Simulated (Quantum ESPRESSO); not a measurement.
# Near-edge structure at the O K edge of CdH2O2 (C2), part 4 of 5

What does one-electron theory with a core hole give for the O K edge of CdH2O2 (C2)?

Quantum ESPRESSO 7.5; X-ray absorption near-edge structure, plane-wave PAW LDA, one-electron final states by a Lanczos continued fraction.

So far. Step 8 (Spectrum with FCH, O atom 2): Main maxima below 24 eV (height): 4.3 eV (2.45), 6.9 eV (2.04), 21.5 eV (1.25) and 22.8 eV (1.15).  Step 8 (Spectrum with FCH, O atom 2): The hole costs E(hole) − E(ground) = 528.58 eV, and the lowest empty level of the hole cell lies at 5.05 eV, which puts the zero at 533.63 eV. One term is added: -8.83 eV, since the hole is spin-paired here and a spin-polarised one costs that much less in the free atom (computed apart). The photon energy is then 524.80 eV.

## 11. Supercell with XCH, O atom 2

Level of this step: plane-wave PAW DFT, LDA, scalar-relativistic, self-consistent field (Quantum ESPRESSO).

The holes are 5.8 Å apart. The excited electron is kept in the cell, where it fills the lowest empty states and screens the hole.

Changed against the first core-hole run: core hole to XCH.

File scf.in:

```
&control
   calculation='scf', prefix='x', pseudo_dir='../pp', outdir='tmp', tprnfor=.true.
/
&system
   ibrav=0, nat=15, ntyp=4, nbnd=49
   ecutwfc=50, ecutrho=560
   occupations='smearing', smearing='gaussian', degauss=0.003
/
&electrons
   conv_thr=1.5e-07, electron_maxstep=120
   mixing_beta=0.5
/
ATOMIC_SPECIES
Cd 1.0 Cd.lda-n-kjpaw.UPF
O0 1.0 O.lda-n-kjpaw-1sch.UPF
O 1.0 O.lda-n-kjpaw.UPF
H 1.0 H.lda-n-kjpaw.UPF
CELL_PARAMETERS angstrom
  2.69023300 -1.76919100 4.78607400
  -0.42858600 3.53838200 4.78607400
  -3.11881900 -5.30757300 0.00000000
ATOMIC_POSITIONS crystal
Cd   0.34094067 0.65905933 0.34094067
Cd   0.67427400 0.32572600 0.67427400
Cd   0.00760733 0.99239267 0.00760733
O0   0.78145933 0.45448967 0.39467233
O    0.11479267 0.12115633 0.72800567
O    0.44812600 0.78782300 0.06133900
O    0.57070633 0.19334467 0.95749333
O    0.90403967 0.86001133 0.29082667
O    0.23737300 0.52667800 0.62416000
H    0.89047800 0.54000200 0.47544900
H    0.22381133 0.20666867 0.80878233
H    0.55714467 0.87333533 0.14211567
H    0.52179567 0.04772433 0.93682467
H    0.85512900 0.71439100 0.27015800
H    0.18846233 0.38105767 0.60349133
K_POINTS automatic
4 4 4 0 0 0
```

Launch:

```bash
$ OMP_NUM_THREADS=1 mpirun --oversubscribe --bind-to none -np 4 pw.x -nk 4 -in scf.in > scf.out
```

What it wrote:

```text
     [... banner and references ...]
[banner, memory and clock lines left out]
G-vector sticks info

     bravais-lattice index     =            0
     lattice parameter (alat)  =      10.9006  a.u.
     unit-cell volume          =    1069.2817 (a.u.)^3
     number of atoms/cell      =           15
     number of atomic types    =            4
     number of electrons       =        79.00
     number of Kohn-Sham states=           49
     kinetic-energy cutoff     =      50.0000  Ry
     charge density cutoff     =     560.0000  Ry
     scf convergence threshold =      1.5E-07
     mixing beta               =       0.5000
     number of iterations used =            8  plain     mixing
     Exchange-correlation= SLA  PZ   NOGX NOGC
                           (   1   1   0   0   0   0   0)

     celldm(1)=  10.900607  celldm(2)=   0.000000  celldm(3)=   0.000000
     celldm(4)=   0.000000  celldm(5)=   0.000000  celldm(6)=   0.000000

     crystal axes: (cart. coord. in units of alat)
               a(1) = (   0.466378  -0.306706   0.829712 )
               a(2) = (  -0.074300   0.613413   0.829712 )
               a(3) = (  -0.540678  -0.920119   0.000000 )

     reciprocal axes: (cart. coord. in units 2 pi/alat)
               b(1) = (  0.924766 -0.543408  0.484557 )
               b(2) = ( -0.924766  0.543408  0.720680 )
               b(3) = ( -0.924766 -0.543408  0.318934 )

     PseudoPot. #1 for Cd:     Pseudo is Projector augmented-wave + core cor, Zval = 12.0

     ../pp/O.lda-n-kjpaw-1sch.UPF
     Pseudo is Projector augmented-wave + core cor, Zval =  7.0
     Shape of augmentation charge: PSQ
[...]
Davidson diagonalization with overlap
     ethr =  5.81E-10,  avg # of iterations =  5.1

     End of self-consistent calculation

          k = 0.0000 0.0000 0.0000 (  6367 PWs)   bands (ev):

   -18.9385 -13.9184 -13.5411 -13.4116 -13.3125 -13.1037  -6.2619  -3.7860
    -3.6921  -3.1543  -2.6145  -2.5654  -2.4706  -2.2908  -2.2710  -2.0977
    -2.0751  -1.8643  -1.8260  -1.8032  -1.7662  -1.6774  -1.5953  -1.5725
    -0.9041  -0.4921  -0.4265  -0.2624  -0.0244   0.9113   1.2376   2.2012
     2.2875   2.5792   2.8113   2.9178   3.0155   3.3716   3.6442   4.9301
     9.6732   9.8277   9.9265  10.4099  11.3179  11.6382  11.8078  11.9530
    12.3616

     [... bands of 35 further k-points ...]

     the Fermi energy is     7.2343 ev

!    total energy              =   -1376.96360295 Ry
     total all-electron energy =    -34403.465462 Ry
     estimated scf accuracy    <       0.00000011 Ry
     smearing contrib. (-TS)   =      -0.00008540 Ry
     internal energy E=F+TS    =   -1376.96351755 Ry

     The total energy is F=E-TS. E is the sum of the following terms:
     one-electron contribution =    -192.63704928 Ry
     hartree contribution      =     156.90679945 Ry
     xc contribution           =    -117.69918746 Ry
     ewald contribution        =    -348.38037534 Ry
     one-center paw contrib.   =    -875.15370493 Ry

     convergence has been achieved in  12 iterations

     Forces acting on atoms (cartesian axes, Ry/au):

     atom    1 type  1   force =    -0.01907264    0.03451535   -0.02549100
     atom    2 type  1   force =    -0.02620712   -0.04333258   -0.02689296
     atom    3 type  1   force =     0.04809747    0.00119185   -0.03105945
[...]
atom   14 type  4   force =     0.00462935    0.01421379   -0.00161914
     atom   15 type  4   force =     0.00489208   -0.01104419   -0.01189118

     Total force =     0.120686     Total SCF correction =     0.001277

     XML data file, charge density, pseudopotentials, collected wavefunctions
```

The job ended after 1.9 min (4 MPI ranks of Arm Neoverse V1, shared host; peak memory 0.39 GiB; 7.7 min of CPU time).

Energy with the hole: -468082.993 eV, cores included.

## 12. Excitation energy, O atom 2

With the excited electron kept in the cell the system stays neutral, and the energy difference is an excitation energy by itself. In a small cell that electron takes up a good share of the lowest empty band, or all of one, which shifts the value from the true onset.

The total-energy difference is 535.08 eV. With the free-atom term of -8.83 eV for this edge, the photon energy is 526.25 eV.

## 13. Cell without a hole, the energy reference

The cell and mesh change for the next run, so it gets a reference energy of its own.

File scf.in:

```
&control
   calculation='scf', prefix='x', pseudo_dir='../pp', outdir='tmp', tprnfor=.true.
/
&system
   ibrav=0, nat=5, ntyp=3, nbnd=17
   ecutwfc=50, ecutrho=560
   occupations='fixed'
/
&electrons
   conv_thr=5.0e-08, electron_maxstep=120
   mixing_beta=0.5
/
ATOMIC_SPECIES
Cd 1.0 Cd.lda-n-kjpaw.UPF
O 1.0 O.lda-n-kjpaw.UPF
H 1.0 H.lda-n-kjpaw.UPF
CELL_PARAMETERS angstrom
  0.00000000 -3.53838200 0.00000000
  -3.11881900 1.76919100 0.00000000
  0.42858600 0.00000000 -4.78607400
ATOMIC_POSITIONS crystal
Cd   0.02282200 0.00000000 0.00000000
O    0.33485500 0.61321300 0.76405100
O    0.72164200 0.38678700 0.23594900
H    0.41089600 0.58497100 0.56952000
H    0.82592500 0.41502900 0.43048000
K_POINTS automatic
6 6 4 0 0 0
```

What it wrote:

```text
     [... banner and references ...]
[banner, memory and clock lines left out]
using ibrav=0 with symmetry is DISCOURAGED, use correct ibrav instead

     G-vector sticks info

     bravais-lattice index     =            0
     lattice parameter (alat)  =       6.6866  a.u.
     unit-cell volume          =     356.4272 (a.u.)^3
     number of atoms/cell      =            5
     number of atomic types    =            3
     number of electrons       =        26.00
[...]
Forces acting on atoms (cartesian axes, Ry/au):

     atom    1 type  1   force =     0.00000000   -0.00243425    0.00000000
     atom    2 type  2   force =     0.00113136    0.00038379   -0.01692613
     atom    3 type  2   force =    -0.00113136    0.00038379    0.01692613
     atom    4 type  3   force =    -0.00086310    0.00083334    0.00539063
     atom    5 type  3   force =     0.00086310    0.00083334   -0.00539063

     Total force =     0.025353     Total SCF correction =     0.000525

     XML data file, charge density, pseudopotentials, collected wavefunctions
[key lines of the parts left out:]
!    total energy              =    -455.51596044 Ry
convergence has been achieved in   9 iterations
```

Wall time 10 s (4 MPI ranks); peak memory 0.16 GiB.

## 14. Cell with FCH, O atom 2

A smaller cell brings the holes closer; here they are 3.5 Å apart.

Changed against the first core-hole run: supercell atoms from 15 to 5.

scf.in: that of step 13 with these lines changed.

```diff
@@ -4,5 +4,6 @@
 &system
-   ibrav=0, nat=5, ntyp=3, nbnd=17
+   ibrav=0, nat=5, ntyp=4, nbnd=17
    ecutwfc=50, ecutrho=560
    occupations='fixed'
+   tot_charge=1
 /
@@ -14,2 +15,3 @@
 Cd 1.0 Cd.lda-n-kjpaw.UPF
+O0 1.0 O.lda-n-kjpaw-1sch.UPF
 O 1.0 O.lda-n-kjpaw.UPF
@@ -22,3 +24,3 @@
 Cd   0.02282200 0.00000000 0.00000000
-O    0.33485500 0.61321300 0.76405100
+O0   0.33485500 0.61321300 0.76405100
 O    0.72164200 0.38678700 0.23594900
```

What it wrote:

```text
     [... banner and references ...]
[banner, memory and clock lines left out]
G-vector sticks info

     bravais-lattice index     =            0
     lattice parameter (alat)  =       6.6866  a.u.
     unit-cell volume          =     356.4272 (a.u.)^3
     number of atoms/cell      =            5
     number of atomic types    =            4
     number of electrons       =        26.00
     number of Kohn-Sham states=           17
     kinetic-energy cutoff     =      50.0000  Ry
[...]
Forces acting on atoms (cartesian axes, Ry/au):

     atom    1 type  1   force =     0.00192691   -0.00434801   -0.10238679
     atom    2 type  2   force =    -0.00142707   -0.00840519    0.03333056
     atom    3 type  3   force =    -0.00595716    0.01219689    0.04551569
     atom    4 type  4   force =     0.00029945    0.00030610    0.01522695
     atom    5 type  4   force =     0.00515787    0.00025020    0.00831361

     Total force =     0.119470     Total SCF correction =     0.000371

     XML data file, charge density, pseudopotentials, collected wavefunctions
[key lines of the parts left out:]
!    total energy              =    -466.42431445 Ry
convergence has been achieved in  11 iterations
```

It took 15 s on 4 MPI ranks; peak memory 0.16 GiB; 61 s of CPU time.

## 15. Spectrum with FCH, O atom 2

Changed against the first core-hole run: supercell atoms from 15 to 5.

File xspectra.in:

```
&input_xspectra
   calculation='xanes_dipole', edge='K'
   prefix='x', outdir='tmp', xiabs=2, xe0=4.3651
   xonly_plot=.false., x_save_file='xanes.sav'
   xniter=3000, xcheck_conv=20, xerror=0.005
   xcoordcrys=.false., xepsilon(1)=1, xepsilon(2)=0, xepsilon(3)=0
/
&plot
   xnepoint=413, xemin=-10, xemax=45, terminator=.true., cut_occ_states=.true.
   xgamma=0.4
/
&pseudos
   filecore='../O.wfc'
/
&cut_occ
   cut_desmooth=0.1, cut_stepl=0.05, cut_stepu=0.05, cut_ierror=1e-5
/
7 7 5 0 0 0
```

Launch:

```bash
$ OMP_NUM_THREADS=1 mpirun --oversubscribe --bind-to none -np 4 xspectra.x -nk 4 -in xspectra.in > xspectra.out
```

What it wrote:

```text
     [... banner and references ...]
Reading input_file

     calculation: xanes_dipole

     xepsilon  [cartesian coordinates]:   1.000000   0.000000   0.000000

     xonly_plot: FALSE
        => complete calculation: Lanczos + spectrum plot

     filecore (core-wavefunction file): ../O.wfc

     main plot parameters:
        cut_occ_states: TRUE
        gamma_mode:  constant
        -> using xgamma [eV]:  0.40
        xemin [eV]: -10.00
        xemax [eV]:  45.00
        xnepoint:  413
        xe0 [eV]:   4.365100 (energy zero read in input file)

[...]
Results of STEP 1 successfully written in x_save_file
     x_save_file name:
     ->  xanes.sav
     x_save_file version:  2

     ... End STEP 1 ...

     ... Begin STEP 2 ...

     The spectrum is calculated using the following parameters:
        xe0 [eV]:    4.3651
        the occupied states are elimintate from the spectrum
        xemin [eV]: -10.00
        xemax [eV]:  45.00
        xnepoint:  413
        constant broadening parameter [eV]:    0.400
        Core level energy [eV]:  -543.1
         (from electron binding energy of neutral atoms in X-ray data booklet)

     Cross-section successfully written in xanes.dat

     ... End STEP 2 ...

                                END JOB XSpectra
```

Run time: 67 s. Hardware: 4 MPI ranks; peak memory 0.13 GiB; 4.5 min of CPU time.

These settings depart from the first run's and aren't meant as converged.

Against the first run the r.m.s. difference is 21 %. Another feature, at 7.5 eV (2.14), becomes the highest below 16 eV; the one at 4.3 eV (2.45) is now at 3.9 eV (1.71).

```
E (eV)  first run  this run
  -2.0       0.04      0.04
  -0.5       0.07      0.07
   1.0       0.20      0.21
   2.5       0.72      0.72
   4.0       2.26      1.70
   5.5       1.75      1.79
   7.0       2.03      1.93
   8.5       1.24      1.60
  10.0       0.99      1.24
  11.5       0.77      1.09
  13.0       0.50      0.54
  14.5       0.44      0.48
  16.0       0.52      0.53
  17.5       0.81      0.78
  19.0       0.95      1.02
  20.5       1.03      1.08
  22.0       1.15      1.15
  23.5       1.00      1.09
  25.0       0.88      0.78
  26.5       0.74      0.81
  28.0       0.61      0.65
  29.5       0.74      0.77
  31.0       0.76      0.77
```

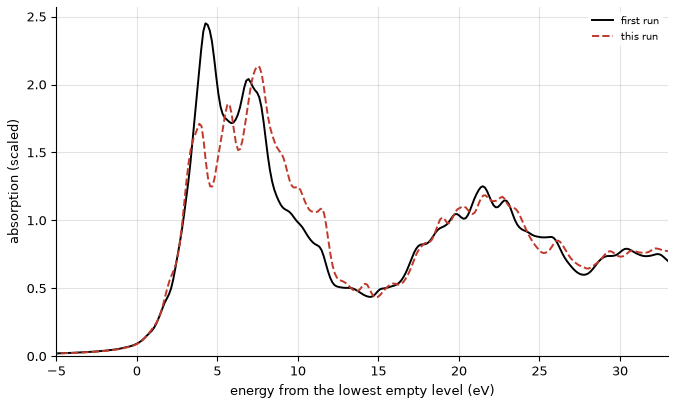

This run beside the first core-hole run.

## 16. Reference energy of the supercell

The cell, mesh and cutoff change for the next run, so it gets a reference energy of its own.

File scf.in:

```
&control
   calculation='scf', prefix='x', pseudo_dir='../pp', outdir='tmp', tprnfor=.true.
/
&system
   ibrav=0, nat=15, ntyp=3, nbnd=43
   ecutwfc=35, ecutrho=250
   occupations='fixed'
/
&electrons
   conv_thr=1.5e-07, electron_maxstep=120
   mixing_beta=0.5
/
ATOMIC_SPECIES
Cd 1.0 Cd.lda-n-kjpaw.UPF
O 1.0 O.lda-n-kjpaw.UPF
H 1.0 H.lda-n-kjpaw.UPF
CELL_PARAMETERS angstrom
  2.69023300 -1.76919100 4.78607400
  -0.42858600 3.53838200 4.78607400
  -3.11881900 -5.30757300 0.00000000
ATOMIC_POSITIONS crystal
Cd   0.34094067 0.65905933 0.34094067
Cd   0.67427400 0.32572600 0.67427400
Cd   0.00760733 0.99239267 0.00760733
O    0.78145933 0.45448967 0.39467233
O    0.11479267 0.12115633 0.72800567
O    0.44812600 0.78782300 0.06133900
O    0.57070633 0.19334467 0.95749333
O    0.90403967 0.86001133 0.29082667
O    0.23737300 0.52667800 0.62416000
H    0.89047800 0.54000200 0.47544900
H    0.22381133 0.20666867 0.80878233
H    0.55714467 0.87333533 0.14211567
H    0.52179567 0.04772433 0.93682467
H    0.85512900 0.71439100 0.27015800
H    0.18846233 0.38105767 0.60349133
K_POINTS automatic
4 4 4 0 0 0
```

Launch:

```bash
$ OMP_NUM_THREADS=1 mpirun --oversubscribe --bind-to none -np 4 pw.x -nk 4 -in scf.in > scf.out
```

What it wrote:

```text
     [... banner and references ...]
[banner, memory and clock lines left out]
Found identity + (  0.3333 -0.3333  0.3333) symmetry
     This is a supercell, fractional translations are disabled

     G-vector sticks info

     bravais-lattice index     =            0
     lattice parameter (alat)  =      10.9006  a.u.
     unit-cell volume          =    1069.2817 (a.u.)^3
     number of atoms/cell      =           15
     number of atomic types    =            3
[...]
Forces acting on atoms (cartesian axes, Ry/au):

     atom    1 type  1   force =     0.00000169   -0.00234071    0.00000664
     atom    2 type  1   force =     0.00000061   -0.00234076    0.00000425
     atom    3 type  1   force =     0.00000602   -0.00233291    0.00000688
[...]
atom   14 type  3   force =     0.00086928   -0.00150975   -0.01229000
     atom   15 type  3   force =     0.00086944   -0.00151164   -0.01229321

     Total force =     0.066383     Total SCF correction =     0.000390

     XML data file, charge density, pseudopotentials, collected wavefunctions
[key lines of the parts left out:]
!    total energy              =   -1366.41198443 Ry
convergence has been achieved in  12 iterations
```

Wall time 53 s (4 MPI ranks); peak memory 0.17 GiB; 3.5 min of CPU time.

[end of part 4 of 5]

[Banner, clock and machine lines of the logs are left out without a mark of their own.]

[Logs are printed without paths, hosts, clocks, repeated set-up lines and the standing remarks that a program may print on its own settings, such as how far it seeks lower states.]

[Hosts, paths, dates, database ids (printed as entryN), source tags and the programs' standing remarks are cut or masked in the printed files.]

[Lists of maxima count a maximum above −3 eV only where it reaches 4 % of the highest in the window and stands out from its surroundings by 2 % of it (1.5 % where it reaches 55 %); shoulders and weaker maxima are passed over, and of the rest the first, up to two pre-edge ones and the few strongest are named.]
